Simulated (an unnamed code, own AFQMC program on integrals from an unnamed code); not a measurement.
**CH₅GaN (doublet): AFQMC on the coupled-cluster ladder as a fragment species, def2-SVP**

How near does AFQMC come to the top of the ladder for CH₅GaN (doublet)?

Program: unnamed code, Gaussian basis, and an in-house AFQMC program on its integrals; all values are calculated. Level of theory: def2-SVP, frozen cores. These are calculated values, not measurements.

The runs, in order: PBE (unrestricted); CCSD(T) on UHF; r2SCAN (unrestricted); PBE0 (unrestricted); B3LYP (unrestricted); wB97M-V (unrestricted); CCSDT(Q) on UHF; B2PLYP (unrestricted); CCSD(T) on UHF; CCSD(T) on UHF; PBE (unrestricted); r2SCAN (unrestricted); PBE0 (unrestricted); B3LYP (unrestricted); wB97M-V (unrestricted); B2PLYP (unrestricted); Phaseless AFQMC, CISD trial on UHF.

17 further runs of the same task are left out: 2 that didn't finish, 15 set aside as unsound or not needed.

## Step 1: The geometry

The geometry is a PBE0/def2-SVP stationary point (not a proven minimum). No spin-orbit coupling is included. The filled d shell of Ga may be among the frozen orbitals whatever the setting's name suggests; the logs give the count.

8 atoms, charge 0, spin multiplicity 2.

Atoms are counted from 1 here; the program's logs count them from 0.

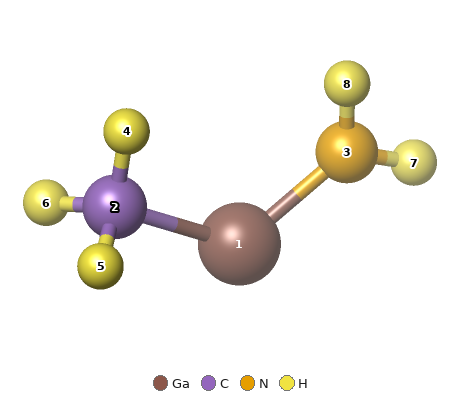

The structure; gallium brown, carbon purple, nitrogen amber, hydrogen yellow; atoms are numbered from 1 in the order of the file.

## Step 2: PBE (unrestricted)

in.yaml

```yaml
crystal:
  periodic: [false, false, false]
  atoms:
    - {symbol: Ga, position_ang: [-0.222160, 0.087391, -1.628192]}
    - {symbol: C, position_ang: [-1.508708, -1.308393, -1.010419]}
    - {symbol: N, position_ang: [-0.408479, 1.772320, -0.943164]}
    - {symbol: H, position_ang: [-2.211506, -0.873717, -0.282075]}
    - {symbol: H, position_ang: [-0.965074, -2.141371, -0.540346]}
    - {symbol: H, position_ang: [-2.072183, -1.706620, -1.867414]}
    - {symbol: H, position_ang: [0.184320, 2.557801, -1.183499]}
    - {symbol: H, position_ang: [-1.120710, 2.040189, -0.270590]}
basis:
  gaussian: {orbitals: def2-SVP}
magnetization: {spin_polarized: true, initial_magnetization: 1}
hamiltonian: {xc: {name: PBE}}
output: {orbitals: {seedname: orbitals}}
```

Started as:

```bash
dft run in.yaml --threads 1 --pin off --events-out ev --progress --plain --max-ram 5632MiB --backend cpu
```

Log:

```text
Functional definition: PBE
  name "PBE"
  cite "Perdew, Burke & Ernzerhof, Phys. Rev. Lett. 77, 3865 (1996) doi:10.1103/PhysRevLett.77.3865"
  parent pbe
  parameter kappa = 0.804
  parameter beta = 0.06672455060314922
  exchange = pbe_x(kappa = kappa, mu = beta*pi^2/3)
  correlation = pbe_c(beta = beta)
975 factors; their error is unknown
mean field evaluation 1: about -54949.0253 eV, gradient 6.3e1 eV
mean field evaluation 2: about -54881.2276 eV, gradient 1.1e2 eV
mean field evaluation 4: about -54964.6663 eV, gradient 1.7e1 eV
mean field evaluation 8: about -54966.0633 eV, gradient 5.3e-2 eV
mean field evaluation 16: about -54966.0227 eV, gradient 3.0e-5 eV
mean field -54966.02266787 eV, -2019.9640757357 hartree, gradient 3.0e-5 eV, S^2 0.752276; 0 other end points of the search recorded, 0 dependent functions left out
reference -54966.02270434 eV, -2019.9640770760 hartree; 25, 24 occupied and 60, 61 virtual orbitals, 975 factors
Total energy: -54966.02270434 eV, -2019.9640770760 hartree
```

Wall time 1.8 s (1 thread of AMD EPYC 7R13 (Zen 3), shared host); peak memory 3.1 GiB.

From the report: ⟨S²⟩ of the determinant 0.752 (pure doublet: 0.75).

## Step 3: CCSD(T) on UHF

in.yaml, as its differences from that of step 2:

```diff
@@ -14,3 +14,2 @@
 magnetization: {spin_polarized: true, initial_magnetization: 1}
-hamiltonian: {xc: {name: PBE}}
-output: {orbitals: {seedname: orbitals}}
+correlation: {method: ccsd_t, electrons: outside_noble_gas, hamiltonian_folder: ham}
```

Started as:

```bash
dft run in.yaml --threads 1 --pin off --events-out ev --progress --plain --max-ram 16896MiB --backend cuda --devices 0, --max-vram 18GiB
```

Log, cut to the lines that bear on the results:

```text
Functional definition: HF
  name "HF"
  cite "Fock, Z. Phys. 61, 126 (1930) doi:10.1007/BF01340294"
  parent pbe
[...]
870 factors; integrals over basis functions are off by at most 1.2e-3 eV
[...]
mean field -54916.62884592 eV, -2018.1488862596 hartree, gradient 1.7e-6 eV, S^2 0.756132; 1 other end points of the search recorded, 0 dependent functions left out
determinant -54916.62884592 eV, -2018.1488862596 hartree, with singles and doubles -54927.64259175 eV, -2018.5536339536 hartree
determinant -54913.28587940 eV, -2018.0260345059 hartree, with singles and doubles -54924.00168145 eV, -2018.4198329678 hartree
16 core orbitals not correlated: weight in the atoms' cores, before any rotation towards them, 0.932 or more for the frozen orbitals, at most 0.069 for the correlated occupied ones
reference -54916.62884592 eV, -2018.1488862596 hartree; 9, 8 occupied and 60, 61 virtual orbitals, 870 factors
second order -10.11023201 eV of doubles, -0.00000000 eV of singles
cycle   1  -11.01373637 eV  change    9.5e-6 eV  update   7.4e-4
[...]
cycle   7  -11.01367359 eV  change    6.8e-6 eV  update   3.9e-6
perturbative correction -0.31133754 eV, -0.0114414436 hartree
Total energy: -54927.95385705 eV, -2018.5650727422 hartree
```

It took 2.2 s on 1 × NVIDIA H100 80GB HBM3 with 1 thread of AMD EPYC 7R13 (Zen 3), shared host; peak host memory 3.1 GiB.

From the report: ⟨S²⟩ of the determinant 0.756 (pure doublet: 0.75); correlation -11.3250 eV; T1 0.016; largest double amplitude 0.04.

This run also writes the integrals to the folder ham.

## Step 4: r2SCAN (unrestricted)

in.yaml, as its differences from that of step 3:

```diff
@@ -14,2 +14,2 @@
 magnetization: {spin_polarized: true, initial_magnetization: 1}
-correlation: {method: ccsd_t, electrons: outside_noble_gas, hamiltonian_folder: ham}
+hamiltonian: {xc: {name: r2SCAN}}
```

Started as:

```bash
dft run in.yaml --threads 1 --pin off --events-out ev --progress --plain --max-ram 5632MiB --backend cpu
```

Log:

```text
Functional definition: r2SCAN
  name "r2SCAN"
  cite "Furness, Kaplan, Ning, Perdew & Sun, J. Phys. Chem. Lett. 11, 8208 (2020) doi:10.1021/acs.jpclett.0c02405"
  cite "Furness, Kaplan, Ning, Perdew & Sun, J. Phys. Chem. Lett. 11, 9248 (2020) doi:10.1021/acs.jpclett.0c03077"
  parent r2scan
  parameter k0 = 0.174
  parameter k1 = 0.065
  parameter a1 = 4.9479
  exchange = r2scan_x(k0 = k0, k1 = k1, a1 = a1)
  correlation = r2scan_c
975 factors; their error is unknown
mean field evaluation 1: about -54961.9641 eV, gradient 5.6e1 eV
mean field evaluation 2: about -54914.8163 eV, gradient 9.9e1 eV
mean field evaluation 4: about -54975.1912 eV, gradient 1.0e1 eV
mean field evaluation 8: about -54975.7536 eV, gradient 2.1e-1 eV
mean field evaluation 16: about -54975.7107 eV, gradient 1.1e-4 eV
mean field -54975.71070962 eV, -2020.3201047035 hartree, gradient 3.6e-5 eV, S^2 0.754296; 0 other end points of the search recorded, 0 dependent functions left out
reference -54975.71072256 eV, -2020.3201051790 hartree; 25, 24 occupied and 60, 61 virtual orbitals, 975 factors
Total energy: -54975.71072256 eV, -2020.3201051790 hartree
```

It took 4.9 s on 1 thread of AMD EPYC 7R13 (Zen 3), shared host; peak memory 3.1 GiB.

From the report: ⟨S²⟩ of the determinant 0.754 (pure doublet: 0.75).

## Step 5: PBE0 (unrestricted)

in.yaml, as its differences from that of step 4:

```diff
@@ -14,2 +14,3 @@
 magnetization: {spin_polarized: true, initial_magnetization: 1}
-hamiltonian: {xc: {name: r2SCAN}}
+hamiltonian: {xc: {name: PBE0}}
+output: {orbitals: {seedname: orbitals}}
```

The command is unchanged.

Log:

```text
Functional definition: PBE0
  name "PBE0"
  cite "Adamo & Barone, J. Chem. Phys. 110, 6158 (1999) doi:10.1063/1.478522"
  cite "Perdew, Burke & Ernzerhof, Phys. Rev. Lett. 77, 3865 (1996) doi:10.1103/PhysRevLett.77.3865"
  parent pbe
  parameter a = 0.25
  parameter kappa = 0.804
  parameter beta = 0.06672455060314922
  exchange = (1 - a)*pbe_x(kappa = kappa, mu = beta*pi^2/3) + a*exact_x
  correlation = pbe_c(beta = beta)
870 factors; integrals over basis functions are off by at most 1.2e-3 eV
mean field evaluation 1: about -54956.6138 eV, gradient 4.9e1 eV
mean field evaluation 2: about -54933.3481 eV, gradient 7.9e1 eV
mean field evaluation 4: about -54967.1968 eV, gradient 5.8e0 eV
mean field evaluation 8: about -54967.4717 eV, gradient 3.8e-1 eV
mean field evaluation 16: about -54967.4722 eV, gradient 8.6e-5 eV
mean field -54967.47217012 eV, -2020.0173439609 hartree, gradient 8.8e-5 eV, S^2 0.752952; 0 other end points of the search recorded, 0 dependent functions left out
reference -54967.47219792 eV, -2020.0173449828 hartree; 25, 24 occupied and 60, 61 virtual orbitals, 870 factors
Total energy: -54967.47219792 eV, -2020.0173449828 hartree
```

It took 3.1 s on 1 thread of AMD EPYC 7R13 (Zen 3), shared host; peak memory 3.1 GiB.

From the report: ⟨S²⟩ of the determinant 0.753 (pure doublet: 0.75).

## Step 6: B3LYP (unrestricted)

in.yaml, as its differences from that of step 5:

```diff
@@ -14,3 +14,2 @@
 magnetization: {spin_polarized: true, initial_magnetization: 1}
-hamiltonian: {xc: {name: PBE0}}
-output: {orbitals: {seedname: orbitals}}
+hamiltonian: {xc: {name: B3LYP}}
```

Launched as before.

Log, cut to the lines that bear on the results:

```text
Functional definition: B3LYP
  name "B3LYP"
  cite "Stephens, Devlin, Chabalowski & Frisch, J. Phys. Chem. 98, 11623 (1994) doi:10.1021/j100096a001"
  cite "Becke, Phys. Rev. A 38, 3098 (1988) doi:10.1103/PhysRevA.38.3098"
  cite "Lee, Yang & Parr, Phys. Rev. B 37, 785 (1988) doi:10.1103/PhysRevB.37.785"
  cite "Vosko, Wilk & Nusair, Can. J. Phys. 58, 1200 (1980) doi:10.1139/p80-159"
[...]
870 factors; integrals over basis functions are off by at most 1.2e-3 eV
[...]
mean field -54978.86685807 eV, -2020.4360910198 hartree, gradient 2.8e-5 eV, S^2 0.752229; 0 other end points of the search recorded, 0 dependent functions left out
reference -54978.86708272 eV, -2020.4360992755 hartree; 25, 24 occupied and 60, 61 virtual orbitals, 870 factors
Total energy: -54978.86708272 eV, -2020.4360992755 hartree
```

It took 3 s on 1 thread of AMD EPYC 7R13 (Zen 3), shared host; peak memory 3.1 GiB.

From the report: ⟨S²⟩ of the determinant 0.752 (pure doublet: 0.75).

## Step 7: wB97M-V (unrestricted)

in.yaml, as its differences from that of step 6:

```diff
@@ -14,2 +14,3 @@
 magnetization: {spin_polarized: true, initial_magnetization: 1}
-hamiltonian: {xc: {name: B3LYP}}
+hamiltonian: {xc: {name: wB97M-V}}
+output: {orbitals: {seedname: orbitals}}
```

The command is unchanged.

Log, cut to the lines that bear on the results:

```text
Functional definition: wB97M-V
  name "wB97M-V"
  cite "Mardirossian & Head-Gordon, J. Chem. Phys. 144, 214110 (2016) doi:10.1063/1.4952647"
  cite "Becke, J. Chem. Phys. 107, 8554 (1997) doi:10.1063/1.475007"
  cite "Vydrov & Van Voorhis, J. Chem. Phys. 133, 244103 (2010) doi:10.1063/1.3521275"
  # Of w^i u^j: cxij and so on, Table III.
[...]
  gx(w, u) = 1 - cx + cx01*u + cx10*w
  gss(w, u) = css00 + css04*u^4 + css10*w + css20*w^2 + css43*w^4*u^3
  gos(w, u) = cos00 + cos10*w + (cos20 + cos21*u)*w^2 + (cos60 + cos61*u)*w^6
[...]
      + integral(e_c_pw_mod_opposite_spin*gos(b97_w_opposite, b97_u_opposite)) + vv10(b, c)
870 factors; integrals over basis functions are off by at most 1.2e-3 eV
241 factors; integrals over basis functions are off by at most 7.2e-6 eV
[...]
mean field -54973.12393109 eV, -2020.2250423459 hartree, gradient 8.0e-5 eV, S^2 0.752251; 0 other end points of the search recorded, 0 dependent functions left out
reference -54973.12397127 eV, -2020.2250438226 hartree; 25, 24 occupied and 60, 61 virtual orbitals, 870 factors
Total energy: -54973.12397127 eV, -2020.2250438226 hartree
```

It took 11 s on 1 thread of AMD EPYC 7R13 (Zen 3), shared host; peak memory 3.1 GiB.

From the report: ⟨S²⟩ of the determinant 0.752 (pure doublet: 0.75).

## Step 8: CCSDT(Q) on UHF

in.yaml, as its differences from that of step 7:

```diff
@@ -14,3 +14,2 @@
 magnetization: {spin_polarized: true, initial_magnetization: 1}
-hamiltonian: {xc: {name: wB97M-V}}
-output: {orbitals: {seedname: orbitals}}
+correlation: {method: ccsdt_q, electrons: outside_noble_gas}
```

Started as:

```bash
dft run in.yaml --threads 1 --pin off --events-out ev --progress --plain --max-ram 16896MiB --backend cuda --devices 0, --max-vram 18GiB
```

Log, cut to the lines that bear on the results:

```text
Functional definition: HF
  name "HF"
  cite "Fock, Z. Phys. 61, 126 (1930) doi:10.1007/BF01340294"
  parent pbe
[...]
1577 factors; integrals over basis functions are off by at most 2.1e-7 eV
[...]
mean field -54916.62905809 eV, -2018.1488940568 hartree, gradient 1.7e-6 eV, S^2 0.756132; 1 other end points of the search recorded, 0 dependent functions left out
determinant -54916.62905809 eV, -2018.1488940568 hartree, with singles and doubles -54927.64280160 eV, -2018.5536416654 hartree
determinant -54913.28608345 eV, -2018.0260420046 hartree, with singles and doubles -54924.00194328 eV, -2018.4198425900 hartree
16 core orbitals not correlated: weight in the atoms' cores, before any rotation towards them, 0.932 or more for the frozen orbitals, at most 0.069 for the correlated occupied ones
reference -54916.62905809 eV, -2018.1488940568 hartree; 9, 8 occupied and 60, 61 virtual orbitals, 1577 factors
second order -10.11025686 eV of doubles, -0.00000000 eV of singles
cycle   1  -10.65427785 eV  change   -5.4e-1 eV  update   9.1e-2
[...]
cycle  17  -11.35147351 eV  change    1.4e-6 eV  update   1.2e-6
perturbative correction -0.02365120 eV, -0.0008691657 hartree
Total energy: -54928.00418281 eV, -2018.5669221798 hartree
```

Run time: 24 s. Hardware: 1 × NVIDIA H100 80GB HBM3 with 1 thread of AMD EPYC 7R13 (Zen 3), shared host; peak host memory 3.1 GiB.

From the report: ⟨S²⟩ of the determinant 0.756 (pure doublet: 0.75); correlation -11.3751 eV; T1 0.017; largest double amplitude 0.05.

## Step 9: B2PLYP (unrestricted)

in.yaml, as its differences from that of step 8:

```diff
@@ -14,2 +14,3 @@
 magnetization: {spin_polarized: true, initial_magnetization: 1}
-correlation: {method: ccsdt_q, electrons: outside_noble_gas}
+hamiltonian: {xc: {name: B2PLYP}}
+correlation: {electrons: outside_noble_gas}
```

Started as:

```bash
dft run in.yaml --threads 1 --pin off --events-out ev --progress --plain --max-ram 5632MiB --backend cpu
```

Log, cut to the lines that bear on the results:

```text
Functional definition: B2PLYP
  name "B2PLYP"
  cite "Grimme, J. Chem. Phys. 124, 034108 (2006) doi:10.1063/1.2148954"
  cite "Becke, Phys. Rev. A 38, 3098 (1988) doi:10.1103/PhysRevA.38.3098"
  cite "Lee, Yang & Parr, Phys. Rev. B 37, 785 (1988) doi:10.1103/PhysRevB.37.785"
[...]
870 factors; integrals over basis functions are off by at most 1.2e-3 eV
[...]
mean field -54959.73608443 eV, -2019.7330480557 hartree, gradient 6.1e-6 eV, S^2 0.754028; 0 other end points of the search recorded, 0 dependent functions left out
16 core orbitals not correlated: weight in the atoms' cores, before any rotation towards them, 0.815 or more for the frozen orbitals, at most 0.184 for the correlated occupied ones
reference -54959.73622791 eV, -2019.7330533286 hartree; 9, 8 occupied and 60, 61 virtual orbitals, 870 factors
second order -12.48555994 eV of doubles, -0.00000000 eV of singles
Total energy: -54963.10732910 eV, -2019.8569390121 hartree
```

Wall time 3.7 s (1 thread of AMD EPYC 7R13 (Zen 3), shared host); peak memory 3.1 GiB.

From the report: ⟨S²⟩ of the determinant 0.754 (pure doublet: 0.75).

## Step 10: CCSD(T) on UHF

in.yaml, as its differences from that of step 9:

```diff
@@ -12,5 +12,4 @@
 basis:
-  gaussian: {orbitals: def2-SVP}
+  gaussian: {orbitals: def2-TZVPP}
 magnetization: {spin_polarized: true, initial_magnetization: 1}
-hamiltonian: {xc: {name: B2PLYP}}
-correlation: {electrons: outside_noble_gas}
+correlation: {method: ccsd_t, electrons: outside_noble_gas}
```

Started as:

```bash
dft run in.yaml --threads 1 --pin off --events-out ev --progress --plain --max-ram 16896MiB --backend cuda --devices 0, --max-vram 18GiB
```

Log, cut to the lines that bear on the results:

```text
Functional definition: HF
  name "HF"
  cite "Fock, Z. Phys. 61, 126 (1930) doi:10.1007/BF01340294"
  parent pbe
[...]
1077 factors; integrals over basis functions are off by at most 9.5e-4 eV
[...]
mean field -54926.49251742 eV, -2018.5113695013 hartree, gradient 1.7e-6 eV, S^2 0.756833; 1 other end points of the search recorded, 0 dependent functions left out
determinant -54926.49251742 eV, -2018.5113695013 hartree, with singles and doubles -54939.86809240 eV, -2019.0029128157 hartree
determinant -54923.15256830 eV, -2018.3886286351 hartree, with singles and doubles -54936.17102105 eV, -2018.8670479496 hartree
16 core orbitals not correlated: weight in the atoms' cores, before any rotation towards them, 0.906 or more for the frozen orbitals, at most 0.097 for the correlated occupied ones
reference -54926.49251742 eV, -2018.5113695013 hartree; 9, 8 occupied and 155, 156 virtual orbitals, 1077 factors
second order -12.47961503 eV of doubles, -0.00000000 eV of singles
cycle   1  -13.18833520 eV  change   -9.1e-1 eV  update   2.5e-2
[...]
cycle   9  -13.21867750 eV  change    1.2e-5 eV  update   1.3e-5
perturbative correction -0.50876832 eV, -0.0186968909 hartree
Total energy: -54940.21996324 eV, -2019.0158438305 hartree
```

Wall time 3.6 s (1 × NVIDIA H100 80GB HBM3 with 1 thread of AMD EPYC 7R13 (Zen 3), shared host); peak host memory 3.1 GiB.

From the report: ⟨S²⟩ of the determinant 0.757 (pure doublet: 0.75); correlation -13.7274 eV; T1 0.013; largest double amplitude 0.03.

## Step 11: CCSD(T) on UHF

in.yaml, as its differences from that of step 10:

```diff
@@ -12,3 +12,3 @@
 basis:
-  gaussian: {orbitals: def2-TZVPP}
+  gaussian: {orbitals: "def2-QZVPP.json"}
 magnetization: {spin_polarized: true, initial_magnetization: 1}
```

Same command.

Log, cut to the lines that bear on the results:

```text
Functional definition: HF
  name "HF"
  cite "Fock, Z. Phys. 61, 126 (1930) doi:10.1007/BF01340294"
  parent pbe
[...]
2160 factors; integrals over basis functions are off by at most 8.2e-4 eV
[...]
mean field -54927.72605475 eV, -2018.5567011620 hartree, gradient 2.2e-6 eV, S^2 0.756922; 1 other end points of the search recorded, 0 dependent functions left out
determinant -54927.72605475 eV, -2018.5567011620 hartree, with singles and doubles -54941.94148810 eV, -2019.0791087022 hartree
determinant -54924.44263311 eV, -2018.4360376426 hartree, with singles and doubles -54938.25108817 eV, -2018.9434890062 hartree
16 core orbitals not correlated: weight in the atoms' cores, before any rotation towards them, 0.901 or more for the frozen orbitals, at most 0.100 for the correlated occupied ones
reference -54927.72605475 eV, -2018.5567011620 hartree; 9, 8 occupied and 328, 329 virtual orbitals, 2160 factors
second order -13.31021338 eV of doubles, -0.00000000 eV of singles
cycle   1  -13.84523483 eV  change    -1.4e0 eV  update   2.8e-2
[...]
cycle  10  -13.89484544 eV  change    7.7e-6 eV  update   6.1e-6
perturbative correction -0.56855346 eV, -0.0208939541 hartree
Total energy: -54942.18945364 eV, -2019.0882212677 hartree
```

It took 18 s on 1 × NVIDIA H100 80GB HBM3 with 1 thread of AMD EPYC 7R13 (Zen 3), shared host; peak host memory 3.1 GiB.

From the report: ⟨S²⟩ of the determinant 0.757 (pure doublet: 0.75); correlation -14.4634 eV; T1 0.013; largest double amplitude 0.03.

## Step 12: PBE (unrestricted)

in.yaml, as its differences from that of step 11:

```diff
@@ -12,4 +12,5 @@
 basis:
-  gaussian: {orbitals: "def2-QZVPP.json"}
+  gaussian: {orbitals: def2-TZVP}
 magnetization: {spin_polarized: true, initial_magnetization: 1}
-correlation: {method: ccsd_t, electrons: outside_noble_gas}
+hamiltonian: {xc: {name: PBE}}
+output: {orbitals: {seedname: orbitals}}
```

Same command.

Log:

```text
Functional definition: PBE
  name "PBE"
  cite "Perdew, Burke & Ernzerhof, Phys. Rev. Lett. 77, 3865 (1996) doi:10.1103/PhysRevLett.77.3865"
  parent pbe
  parameter kappa = 0.804
  parameter beta = 0.06672455060314922
  exchange = pbe_x(kappa = kappa, mu = beta*pi^2/3)
  correlation = pbe_c(beta = beta)
923 factors; their error is unknown
mean field evaluation 1: about -54954.7410 eV, gradient 7.3e1 eV
mean field evaluation 2: about -54874.6634 eV, gradient 1.3e2 eV
mean field evaluation 4: about -54973.5316 eV, gradient 2.2e1 eV
mean field evaluation 8: about -54975.8864 eV, gradient 9.6e-2 eV
mean field evaluation 16: about -54975.8648 eV, gradient 7.1e-5 eV
mean field -54975.86479390 eV, -2020.3257671962 hartree, gradient 1.0e-5 eV, S^2 0.752304; 0 other end points of the search recorded, 0 dependent functions left out
reference -54975.86483225 eV, -2020.3257686054 hartree; 25, 24 occupied and 115, 116 virtual orbitals, 923 factors
Total energy: -54975.86483225 eV, -2020.3257686054 hartree
```

It took 1.6 s on 1 × NVIDIA H100 80GB HBM3 with 1 thread of AMD EPYC 7R13 (Zen 3), shared host; peak host memory 3.1 GiB.

From the report: ⟨S²⟩ of the determinant 0.752 (pure doublet: 0.75).

## Step 13: r2SCAN (unrestricted)

in.yaml, as its differences from that of step 12:

```diff
@@ -14,3 +14,2 @@
 magnetization: {spin_polarized: true, initial_magnetization: 1}
-hamiltonian: {xc: {name: PBE}}
-output: {orbitals: {seedname: orbitals}}
+hamiltonian: {xc: {name: r2SCAN}}
```

Same command.

Log:

```text
Functional definition: r2SCAN
  name "r2SCAN"
  cite "Furness, Kaplan, Ning, Perdew & Sun, J. Phys. Chem. Lett. 11, 8208 (2020) doi:10.1021/acs.jpclett.0c02405"
  cite "Furness, Kaplan, Ning, Perdew & Sun, J. Phys. Chem. Lett. 11, 9248 (2020) doi:10.1021/acs.jpclett.0c03077"
  parent r2scan
  parameter k0 = 0.174
  parameter k1 = 0.065
  parameter a1 = 4.9479
  exchange = r2scan_x(k0 = k0, k1 = k1, a1 = a1)
  correlation = r2scan_c
923 factors; their error is unknown
mean field evaluation 1: about -54968.1897 eV, gradient 6.5e1 eV
mean field evaluation 2: about -54911.6351 eV, gradient 1.1e2 eV
mean field evaluation 4: about -54984.4846 eV, gradient 1.4e1 eV
mean field evaluation 8: about -54985.4527 eV, gradient 7.1e-2 eV
mean field evaluation 16: about -54985.4301 eV, gradient 6.1e-4 eV
mean field -54985.43013534 eV, -2020.6772870108 hartree, gradient 3.6e-5 eV, S^2 0.754467; 0 other end points of the search recorded, 0 dependent functions left out
reference -54985.43014912 eV, -2020.6772875169 hartree; 25, 24 occupied and 115, 116 virtual orbitals, 923 factors
Total energy: -54985.43014912 eV, -2020.6772875169 hartree
```

Wall time 1.9 s (1 × NVIDIA H100 80GB HBM3 with 1 thread of AMD EPYC 7R13 (Zen 3), shared host); peak host memory 3.1 GiB.

From the report: ⟨S²⟩ of the determinant 0.754 (pure doublet: 0.75).

[end of part 1 of 2]
